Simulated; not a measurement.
**MgF (doublet): one geometry, many settings**

What do other methods and options give for MgF (doublet) at this geometry, and how long do they take?

Method: the settings change from run to run; program: unnamed code, Gaussian basis.

24 further runs of the same task are left out: 12 for a known fault of the program, 2 that didn't finish, 10 set aside as unsound or not needed.

### Step 1. What is computed

The geometry is a PBE0/def2-TZVPD stationary point (not a proven minimum) of the parent state, kept for this charge and spin.

2 atoms, charge 0, spin multiplicity 2.

Atoms are counted from 1 here; the program's logs count them from 0.

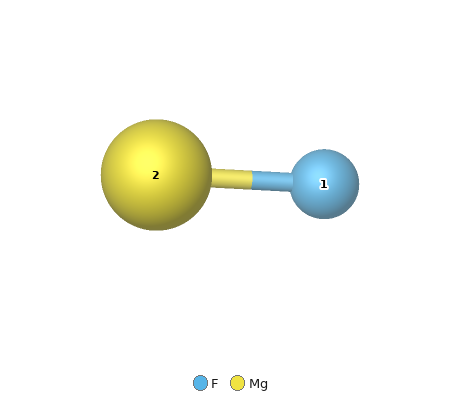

The structure; fluorine blue, magnesium yellow; atoms are numbered from 1 in the order of the file.

Geometry (Å):

```xyz
2

F     0.0000    0.0000    0.0000
Mg    0.0000    0.0000    1.8040
```

### Step 2. CCSD(T) on UHF/def2-mTZVP

Contents of in.yaml:

```yaml
crystal:
  periodic: [false, false, false]
  atoms:
    - {symbol: F, position_ang: [0.000000, 0.000000, 0.000000]}
    - {symbol: Mg, position_ang: [0.000000, 0.000000, 1.804000]}
basis:
  gaussian: {orbitals: def2-mTZVP}
magnetization: {spin_polarized: true, initial_magnetization: 1}
correlation: {method: ccsd_t, electrons: outside_noble_gas}
scf: {lower_state_search: full}
```

Launch:

```console
> dft run in.yaml --threads 1 --pin off --events-out ev --progress --plain --max-ram 2393MiB
```

Standard output:

```text
Functional definition: HF
  name "HF"
  cite "Fock, Z. Phys. 61, 126 (1930) doi:10.1007/BF01340294"
  parent pbe
  exchange = exact_x
  correlation = 0
292 factors; integrals over basis functions are off by at most 7.1e-4 eV
mean field evaluation 1: about -8137.2421 eV, gradient 2.5e1 eV
mean field evaluation 2: about -8137.2450 eV, gradient 2.5e1 eV
mean field evaluation 4: about -8139.4969 eV, gradient 1.5e0 eV
mean field evaluation 8: about -8139.5485 eV, gradient 1.7e-3 eV
mean field evaluation 16: about -8139.5430 eV, gradient 2.5e-1 eV
mean field evaluation 32: about -8134.8908 eV, gradient 1.4e-1 eV
mean field -8139.54846244 eV, -299.1228888104 hartree, gradient 6.4e-6 eV, S^2 0.750592; 0 other end points of the search recorded, 0 dependent functions left out
6 core orbitals not correlated: weight in the atoms' cores, before any rotation towards them, 0.999 or more for the frozen orbitals, at most 0.000 for the correlated occupied ones
reference -8139.54846244 eV, -299.1228888104 hartree; 5, 4 occupied and 22, 23 virtual orbitals, 292 factors
second order -5.90054426 eV of doubles, -0.00000000 eV of singles
cycle   1  -5.67841969 eV  change    2.2e-1 eV  update   6.4e-2
cycle   2  -5.81129573 eV  change   -1.3e-1 eV  update   1.8e-2
cycle   3  -5.84272581 eV  change   -3.1e-2 eV  update   1.0e-2
cycle   4  -5.84287078 eV  change   -1.4e-4 eV  update   3.1e-3
cycle   5  -5.84147710 eV  change    1.4e-3 eV  update   1.5e-3
cycle   6  -5.84187742 eV  change   -4.0e-4 eV  update   5.0e-4
cycle   7  -5.84185058 eV  change    2.7e-5 eV  update   2.3e-4
cycle   8  -5.84177641 eV  change    7.4e-5 eV  update   6.1e-5
cycle   9  -5.84180943 eV  change   -3.3e-5 eV  update   2.6e-5
cycle  10  -5.84181711 eV  change   -7.7e-6 eV  update   5.3e-6
perturbative correction -0.13083549 eV, -0.0048081155 hartree
Total energy: -8145.52111504 eV, -299.3423797452 hartree
```

Run time: 0.39 s. Hardware: 1 thread of Arm Neoverse V2, shared host.

From the report: ⟨S²⟩ of the determinant 0.751 (pure doublet: 0.75); correlation -5.9727 eV; T1 0.016; largest double amplitude 0.04.

### Step 3. CCSDT(Q)/STO-3G

Contents of in.yaml:

```yaml
crystal:
  periodic: [false, false, false]
  atoms:
    - {symbol: F, position_ang: [0.000000, 0.000000, 0.000000]}
    - {symbol: Mg, position_ang: [0.000000, 0.000000, 1.804000]}
basis:
  gaussian: {orbitals: STO-3G, point_charges: [{charge: -0.50, position_ang: [4.509, 0.485, 0.674]}]}
magnetization: {spin_polarized: false, initial_magnetization: 1}
hamiltonian: {xc: {name: PBE0}}
correlation: {method: ccsdt_q, electrons: valence}
```

Same command.

Standard output, shortened:

```text
Functional definition: PBE0
  name "PBE0"
  cite "Adamo & Barone, J. Chem. Phys. 110, 6158 (1999) doi:10.1063/1.478522"
  cite "Perdew, Burke & Ernzerhof, Phys. Rev. Lett. 77, 3865 (1996) doi:10.1103/PhysRevLett.77.3865"
  parent pbe
[...]
220 factors; integrals over basis functions are off by at most 2.3e-7 eV
[...]
mean field -8046.22828490 eV, -295.6934355407 hartree, gradient 3.4e-6 eV, S^2 0.750000; 0 other end points of the search recorded, 0 dependent functions left out
[...]
2 core orbitals not correlated: weight in the atoms' cores, before any rotation towards them, 1.000 or more for the frozen orbitals, at most 0.000 for the correlated occupied ones
reference -8029.27548832 eV, -295.0704317572 hartree; 9, 8 occupied and 3, 4 virtual orbitals, 220 factors
second order -1.41416111 eV of doubles, -0.40281621 eV of singles
cycle   1  -1.40662395 eV  change    3.7e-1 eV  update   1.0e-1
[...]
cycle  17  -1.74990842 eV  change   -1.5e-7 eV  update   1.2e-6
perturbative correction -0.01412971 eV, -0.0005192571 hartree
Total energy: -8031.03952644 eV, -295.1352589625 hartree
```

Run time: 1.1 s. Hardware: 1 thread of Arm Neoverse V2, shared host.

From the report: correlation -1.7640 eV; T1 0.013; largest double amplitude 0.06. The orbitals are Kohn-Sham ones, so correlation energy and T1 don't compare with those on Hartree-Fock orbitals.

### Step 4. CASCI(7,4)/6-31G

Contents of in.yaml:

```yaml
crystal:
  periodic: [false, false, false]
  atoms:
    - {symbol: F, position_ang: [0.000000, 0.000000, 0.000000]}
    - {symbol: Mg, position_ang: [0.000000, 0.000000, 1.804000]}
basis:
  gaussian: {orbitals: 6-31G}
magnetization: {spin_polarized: false, initial_magnetization: 1}
correlation: {active_space: {window: {electrons: 7, orbitals: 4}, fixed_orbitals: true, states: [{multiplicity: 2, weights: [1, 1]}]}}
```

The command is unchanged.

Standard output:

```text
Functional definition: HF
  name "HF"
  cite "Fock, Z. Phys. 61, 126 (1930) doi:10.1007/BF01340294"
  parent pbe
  exchange = exact_x
  correlation = 0
391 factors; integrals over basis functions are off by at most 5.8e-8 eV
mean field evaluation 1: about -8135.4808 eV, gradient 3.2e1 eV
mean field evaluation 2: about -8135.4957 eV, gradient 3.2e1 eV
mean field evaluation 4: about -8137.8369 eV, gradient 9.7e-1 eV
mean field evaluation 8: about -8137.8564 eV, gradient 7.0e-4 eV
mean field -8137.85644980 eV, -299.0607084928 hartree, gradient 7.9e-6 eV, S^2 0.750000; 0 other end points of the search recorded, 0 dependent functions left out
reference -8137.85644980 eV, -299.0607084928 hartree; 11, 10 occupied and 11, 12 virtual orbitals, 391 factors
state -8137.85644980 eV, -299.0607084928 hartree
state -8128.83276580 eV, -298.7290942224 hartree
Total energy: -8133.34460780 eV, -298.8949013576 hartree
```

Run time: 0.12 s. Hardware: 1 thread of Arm Neoverse V2, shared host.

From the report: 2 determinants; active occupations (of the averaged states) 2.00, 2.00, 1.50, 1.50.

### Step 5. CISD/cc-pVDZ

Contents of in.yaml:

```yaml
crystal:
  periodic: [false, false, false]
  atoms:
    - {symbol: F, position_ang: [0.000000, 0.000000, 0.000000]}
    - {symbol: Mg, position_ang: [0.000000, 0.000000, 1.804000]}
basis:
  gaussian: {orbitals: cc-pVDZ, fitting: {mean_field: def2-universal-jkfit}}
magnetization: {spin_polarized: false, initial_magnetization: 1}
correlation: {active_space: {ras: {orbitals: [10, 1, 21], electrons: 21, max_holes: 2, max_particles: 2}, fixed_orbitals: true}}
accuracy: high
output: {forces: true}
```

Same command.

Standard output:

```text
Functional definition: HF
  name "HF"
  cite "Fock, Z. Phys. 61, 126 (1930) doi:10.1007/BF01340294"
  parent pbe
  exchange = exact_x
  correlation = 0
189 factors; integrals over basis functions are off by at most 2.8e-1 eV
mean field evaluation 1: about -8136.5427 eV, gradient 3.2e1 eV
mean field evaluation 2: about -8137.9121 eV, gradient 2.5e1 eV
mean field evaluation 4: about -8138.9439 eV, gradient 2.3e-1 eV
mean field -8138.94464513 eV, -299.1006989339 hartree, gradient 1.5e-8 eV, S^2 0.750000; 0 other end points of the search recorded, 0 dependent functions left out
reference -8138.94464513 eV, -299.1006989339 hartree; 11, 10 occupied and 21, 22 virtual orbitals, 189 factors
state -8144.55516842 eV, -299.3068818616 hartree
the calculation of the forces begins
mean field evaluation 8: about -8138.9446 eV, gradient 1.5e-8 eV
Total energy: -8144.55516842 eV, -299.3068818616 hartree
Atom 0 at     0.000000     0.000000     0.000000 Å, force     0.000000    -0.000000     0.678477 eV/Å
Atom 1 at     0.000000     0.000000     1.804000 Å, force    -0.000000     0.000000    -0.678477 eV/Å
Dipole moment:    -0.000000    -0.000000     0.654665 e Å
```

Wall time 6 s (1 thread of Arm Neoverse V2, shared host).

From the report: 30,584 determinants.

### Step 6. BCCD on ROHF/aug-cc-pVDZ

Contents of in.yaml:

```yaml
crystal:
  periodic: [false, false, false]
  atoms:
    - {symbol: F, position_ang: [0.000000, 0.000000, 0.000000]}
    - {symbol: Mg, position_ang: [0.000000, 0.000000, 1.804000]}
basis:
  gaussian: {orbitals: aug-cc-pVDZ}
magnetization: {spin_polarized: false, initial_magnetization: 1}
correlation: {method: bccd, electrons: outside_noble_gas}
accuracy: high
output: {forces: true}
```

Launched as before.

Standard output, shortened:

```text
Functional definition: HF
  name "HF"
  cite "Fock, Z. Phys. 61, 126 (1930) doi:10.1007/BF01340294"
  parent pbe
[...]
907 factors; integrals over basis functions are off by at most 2.8e-9 eV
[...]
mean field -8139.35437740 eV, -299.1157563170 hartree, gradient 4.0e-8 eV, S^2 0.750000; 0 other end points of the search recorded, 0 dependent functions left out
6 core orbitals not correlated: weight in the atoms' cores, before any rotation towards them, 0.999 or more for the frozen orbitals, at most 0.000 for the correlated occupied ones
reference -8139.35437740 eV, -299.1157563170 hartree; 5, 4 occupied and 39, 40 virtual orbitals, 907 factors
second order -6.28476015 eV of doubles, -0.00131910 eV of singles
cycle   1  -6.08540791 eV  change    2.0e-1 eV  update   7.7e-2
[...]
cycle  23  -6.26514322 eV  change  -1.4e-10 eV  update  7.7e-10
[...]
Total energy: -8145.61952062 eV, -299.3459960837 hartree
Atom 0 at     0.000000     0.000000     0.000000 Å, force    -0.000000     0.000000     0.445843 eV/Å
Atom 1 at     0.000000     0.000000     1.804000 Å, force     0.000000    -0.000000    -0.445843 eV/Å
Dipole moment:     0.000000    -0.000000     0.705344 e Å
```

Wall time 9 s (1 thread of Arm Neoverse V2, shared host); peak memory 0.32 GiB.

From the report: correlation -6.2651 eV; largest double amplitude 0.03.

### Step 7. All runs side by side

Where basis and cores are those of an earlier UCCSDT(Q)/aug-cc-pVDZ run (-8145.8151 eV), and the state is the same kind, the miss against it is given.

```csv
level,correlated,functions,energy (eV),from UCCSDT(Q) (meV),time
CCSD(T) on UHF/def2-mTZVP,outside noble gas,33,-8145.5211,,0.39 s
"CCSDT(Q)/STO-3G (beside a point charge, on PBE0 orbitals)",valence,14,-8031.0395,,1.1 s
"CASCI(7,4)/6-31G (mean of several states)",,22,-8133.3446,,0.12 s
CISD/cc-pVDZ,all,32,-8144.5552,,6 s
BCCD on ROHF/aug-cc-pVDZ,outside noble gas,50,-8145.6195,195.6,9 s
```

### Step 8. Summary of results

| quantity | value |
| --- | --- |
| runs | 5 |
| quickest | CASCI(7,4)/6-31G (mean of several states), 0.12 s |
| slowest | BCCD on ROHF/aug-cc-pVDZ, 9 s |

**Reading.** Total energies in different bases, with other cores or another treatment of relativity can't be set against each other. BCCD on ROHF/aug-cc-pVDZ took 75 times as long as CASCI(7,4)/6-31G (mean of several states); the jobs differ in more than the method.
